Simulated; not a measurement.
# V_Si-H in SiO2 (P3_121), charge +1, part 2 of 2

How does the lattice of SiO2 (P3_121) respond to V_Si-H at charge +1, and which states lie at the filling edge? The model is a cell of 72 host atoms with 1 Si taken out and 1 H put in.

Plane-wave PAW DFT, r2SCAN; relaxation and single points of a defect supercell at fixed charge in a uniform background.

So far: The structure; Relaxation, r2SCAN.

### Step 2. Relaxation, r2SCAN (continued)

Level of this step: plane-wave PAW DFT, r2SCAN; relaxation of all atoms of a defect supercell at fixed charge in a uniform background; PAW set soft_1.

Relaxation path (22 of 23):

| step | energy less that of the first step (eV) | largest force component (eV/Å) |
| --- | --- | --- |
| 1 | 0.0000 | 3.6379 |
| 2 | -1.3803 | 2.2939 |
| 3 | -2.4128 | 0.8408 |
| 4 | -2.8730 | 1.1982 |
| 5 | -3.5203 | 1.8081 |
| 6 | -4.1665 | 0.7917 |
| 7 | -4.2952 | 0.9771 |
| 8 | -4.3815 | 0.4563 |
| 9 | -4.4470 | 0.4921 |
| 10 | -4.4928 | 0.2710 |
| 11 | -4.5121 | 0.1100 |
| 13 | -4.5557 | 0.8898 |
| 14 | -4.5867 | 1.1015 |
| 15 | -4.6288 | 0.6509 |
| 16 | -4.5983 | 0.6798 |
| 17 | -4.6665 | 0.3706 |
| 18 | -4.6647 | 0.2451 |
| 19 | -4.6752 | 0.1683 |
| 20 | -4.6741 | 0.1163 |
| 21 | -4.6777 | 0.0602 |
| 22 | -4.6783 | 0.0209 |
| 23 | -4.6786 | 0.0137 |

Relaxation steps 16, 18, 20 were tried and not accepted.

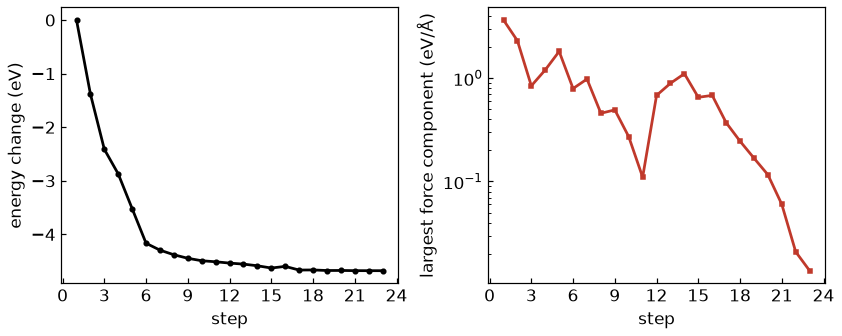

Energy and largest force along the relaxation.

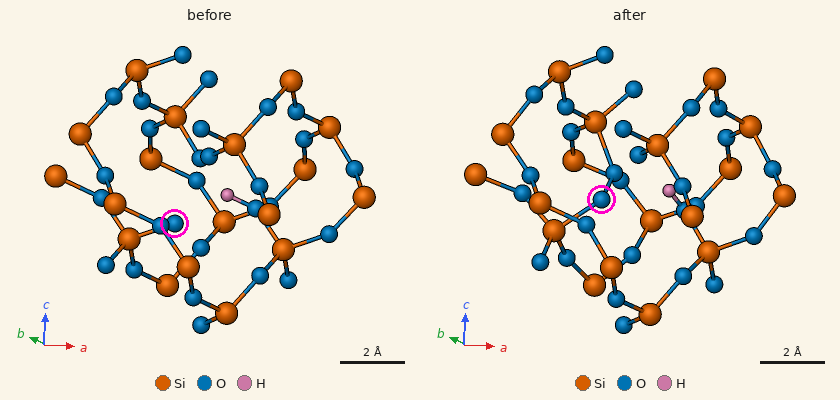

Before and after: the atoms that start within 5 Å of the centre. O4, which moves most, is ringed if it is among them.

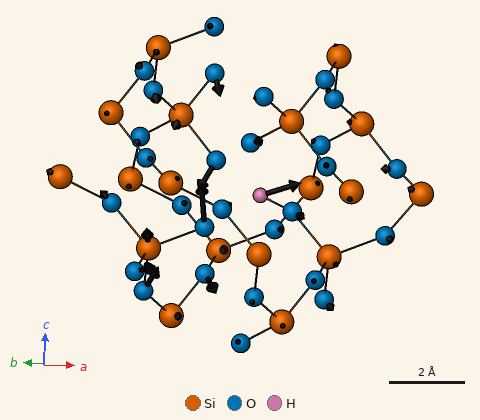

Displacements in the relaxation from the typed sites near the centre, exaggerated, the mean shift taken out; the longest in the cell stands for 0.87 Å.

The atoms that moved most (Å, from the sites as typed, ahead of the random displacement, the mean shift of all atoms taken out):

| atom | dx | dy | dz | length |
| --- | --- | --- | --- | --- |
| O4 | -0.012 | 0.541 | 0.675 | 0.865 |
| H72 | 0.596 | -0.262 | 0.225 | 0.689 |
| O13 | -0.270 | -0.180 | -0.463 | 0.566 |
| O6 | 0.228 | 0.256 | 0.349 | 0.489 |
| O59 | 0.111 | 0.368 | 0.263 | 0.466 |
| O25 | 0.206 | 0.289 | -0.267 | 0.445 |
| O43 | 0.306 | 0.219 | 0.080 | 0.385 |
| O42 | 0.259 | 0.219 | 0.083 | 0.350 |

The largest force component ends at 0.0137 eV/Å, within the tolerance of 0.02 eV/Å. The energy fell by 4.68 eV, counted from the randomly displaced start.

Neighbours of the ideal centre at the end:

| atom | distance (Å) |
| --- | --- |
| O4 | 1.123 |
| H72 | 1.166 |
| O13 | 1.451 |
| O15 | 1.560 |
| O9 | 1.796 |
| Si29 | 2.916 |
| Si2 | 2.925 |
| Si11 | 3.070 |

Neighbours of the added atoms: H72: O9 0.98, O15 1.73, O4 2.22 Å.

Among the atoms that came to bonding distance: O13–O4 1.36 Å (from 2.65).

### Step 3. Levels and charges at this geometry

Defect states can disperse in a cell of this size, so the energy is taken again at a 2×2×2 shifted mesh, on the relaxed structure. This run also reports how far each state near the gap is spread.

The sampling is now a 2×2×2 shifted mesh.

Contents of qp1.point/input.yaml:

```yaml
crystal:
  checkpoint: "../qp1.relax_smeared.run"
  host: checkpoint
total_charge: 1
basis:
  ecutwfc: 500
  xc_grid: 2
hamiltonian:
  xc: r2scan
  pseudopotentials: { kind: paw, paw: { folder: soft_1 } }
kpoints:
  mp_grid: { grid: [2, 2, 2], shift: [0.5, 0.5, 0.5] }
scf:
  occupations: { method: fermi_dirac, width: 0.01 }
  max_iter: 100
output:
  forces: true
  eigenvalues: true
  charged_corrections:
    epsilon: [2.49, 2.49, 2.52]
    static_epsilon: [4.64, 4.64, 4.86]
    defect_position: [0.265514, 0.265514, 0.5]
  eigenstates: { localisation: true }
  populations: true
checkpoint:
  read: "../qp1.relax_smeared.run"
  write: "../qp1.point.run"
  compress: false
  write_wavefunctions: false
  write_every: 100000
```

Started as:

```console
$ dft run input.yaml --threads 4 --pin off --max-ram 15073MiB --backend cpu --events-out ev --progress --plain --runs-dir out
```

Numbers of over 12 decimals in the logs are rounded to 6 here.

Log:

```text
[...]
crystal.checkpoint: the structure is that of <dir>, a `relax` run, at its step 23: its result, under r2scan at a charge of 1 e; 72 atoms read, 0 with a starting moment; crystal.structure_sha256 for this input is
[...]
Crystal: 72 atoms, lattice volume = 908.797 Å³
Basis set: ecut = 500 eV, 23025 PW (Γ), exchange–correlation on 144×144×160 points (8 copies of the dense FFT grid, shifted against one another)
Bands: 262, of which v1, the nominal top of the filled ones, is band 190 counted from 1 (189 counted from 0)
Symmetry: 1 space group operations
[...]
k-points: 4 of 8 (time reversal used)
[...]
Stability of the state it starts from, as read at its close in the unpolarized treatment: not read negative (Ritz values of 1 − χ₀K, real part plus size of imaginary part, from 1.0 to 1.0, by its mixing steps under no symmetry)
[...]
SCF iter   9: F=-42088.291207 eV  HF=-42088.291207 eV  |F-HF|=5.42e-8  |Δ(HF+E_count)|=   3.59e-8  Δρ=1.98e-6  dr2=6.06e-8  dr2_τ=1.54e-9  ethr=2.63e-11  ⟨swp⟩=8.5  Hψ=4243  notcnv=0
SCF 1 converged in 9 iterations: F = -42088.291207 eV  dr2 = 6.06e-8
[...]
SCF converged after 9 iterations
Free energy (F): -42088.291207 eV
[...]
Internal energy: -42088.289310 eV  (E = F + TS)
E sigma→0 (E₀):  -42088.290258 eV
Entropy (-TS):   -0.001897 eV (-0.026 meV/atom)
Fermi energy:    2.004001 eV
[...]
--- Forces (eV/Å), atoms counted from 1 ---
  atom   1  Si     0.00311437     0.00281733     0.01244307
  atom   2  Si     0.01374434     0.01702302    -0.00439206
  [... 1 atom left out ...]
  atom   4  O      0.00979438    -0.01739615     0.01517124
  [... 4 atoms left out ...]
  atom   9  O     -0.00128016     0.00150281     0.00939886
  [... 1 atom left out ...]
  atom  11  Si    -0.01863453    -0.01166802     0.00772451
  [... 1 atom left out ...]
  atom  13  O      0.00323754     0.00424536     0.00280068
  atom  14  O      0.00051704     0.00948434     0.00286281
  atom  15  O     -0.01015394     0.00057992    -0.02051859
  [... 13 atoms left out ...]
  atom  29  Si     0.00390664    -0.00619690     0.00829881
  [... 7 atoms left out ...]
  atom  37  Si    -0.02402859    -0.00199011    -0.01199727
  [... 34 atoms left out ...]
  atom  72  H      0.00805891     0.00117928    -0.00120102
  max |Σ_I F_I| component: 1.44e-3 eV/Å
[...]
F Makov-Payne    = n/a  (the rows are of the electrons' constant alone; dft place-levels tells what screens the charge)
[...]
--- Band table (eV) ---
[...]
[... further k-points left out ...]
--- Löwdin populations: 72 sites ---
  site symbol       q [e]
     0     Si      2.1879
     1     Si      2.1900
  [... 1 atom left out ...]
     3      O      6.1520
  [... 4 atoms left out ...]
     8      O      6.6903
  [... 1 atom left out ...]
    10     Si      2.2123
  [... 1 atom left out ...]
    12      O      6.2092
    13      O      6.7675
    14      O      6.5449
  [... 13 atoms left out ...]
    28     Si      2.1936
  [... 7 atoms left out ...]
    36     Si      2.2024
  [... 34 atoms left out ...]
    71      H      0.5937
  spilling = 0.013343 (of n_electrons = 380.000000)
```

The job ended after 92 s (4 threads of Arm Neoverse V2, shared host; peak memory 5.4 GiB).

The column dr2 measures how far the density is from self-consistency, as an energy; F and HF (Harris–Foulkes) agree once it is small.

Under r2SCAN at a 2×2×2 shifted mesh the largest force component on this structure is 0.05 eV/Å.

From eigenstates.tsv, first k-point; energies on the run's zero. The participation number counts the atoms that a state is spread over, of 72; bands count from 0.

```csv
spin,band,energy (eV),occupation,participation,largest share on,share
both,184,1.706,2.00,37.7,O57,0.06
both,185,1.752,2.00,38.7,O57,0.05
both,186,1.761,2.00,36.8,O39,0.06
both,187,1.830,2.00,29.6,O40,0.06
both,188,1.857,2.00,24.0,O30,0.09
both,189,1.951,1.99,7.6,O9,0.31
both,190,2.054,0.01,5.9,O15,0.32
both,191,7.324,0.00,4.5,O4,0.33
both,192,9.279,0.00,64.4,O4,0.03
both,193,9.716,0.00,39.1,O43,0.05
both,194,10.009,0.00,53.9,O62,0.04
```

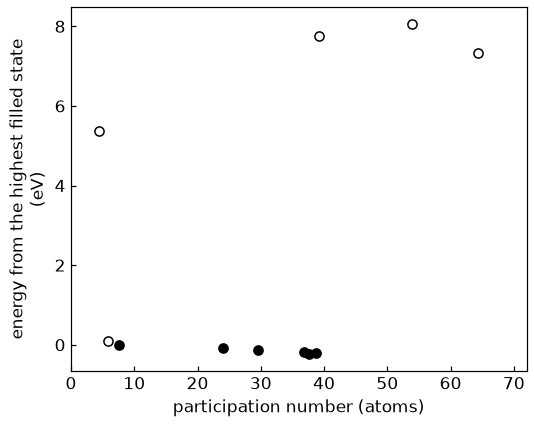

States next to the filling edge at the first k-point: energy against spread. Filled marks are occupied, open marks empty.

Under r2SCAN at the first k-point of a 2×2×2 shifted mesh, the highest filled state is spread over 8 of 72 atoms, and the lowest empty one, 0.10 eV above it, is spread over 6 of 72 atoms.

Valence electrons by atom (Löwdin), nearest atoms first, with the excess over far atoms of the same element, which can also hold differences between inequivalent host sites (the log counts sites from 0):

```csv
atom,distance from the centre (Å),electrons,excess
O4,1.12,6.152,-0.633
H72,1.17,0.594,-
O13,1.45,6.209,-0.575
O15,1.56,6.545,-0.240
O9,1.80,6.690,-0.094
Si29,2.92,2.194,0.002
Si2,2.93,2.190,-0.002
Si11,3.07,2.212,0.021
```

### Step 4. Results

- charge: +1
- total moment: none, the run has no spin polarisation
- energy gained in the first finished relaxation of this state as set up: 4.68 eV, from the start as set up
- largest displacement from the places given at the start: 0.87 Å
- atoms nearest to the centre: O 1.12, H 1.17, O 1.45, O 1.56, O 1.80, Si 2.92, Si 2.93 Å
- highest filled state at the first k-point: spread over 8 of 72 atoms
- lowest empty state at the first k-point: 0.10 eV above it, spread over 6 of 72 atoms

**Reading.** At charge +1 the cell relaxes by 4.68 eV from its start (a figure that depends in part on that start) in its first finished relaxation; after the last one (r2SCAN) atoms stand up to 0.87 Å from the places given at the start; at the first k-point the highest filled state is spread over 8 of 72 atoms and the lowest empty one lies 0.10 eV above it. The energy fell by 4.679 eV from the randomly displaced start; against the sites as typed, O4 ends farthest off, by 0.87 Å, once the mean shift is taken out. Fixed occupations did not converge here, and a width of 0.01 eV did. What this leaves open: r2SCAN makes the gap too small and tends to spread out bound carriers.

[Logs are printed without paths, hosts, clocks, repeated set-up lines and the standing remarks that a program may print on its own settings, such as how far it seeks lower states.]

[Hosts, paths, dates, database ids (printed as entryN), source tags and the programs' standing remarks are cut or masked in the printed files.]

[A defect's name tells the site on which it was built; relaxed atoms can leave that site.]

[For some hosts the program warned that the k-mesh of the response run may be too coarse for force constants and the static dielectric constant; such warnings are not shown here.]
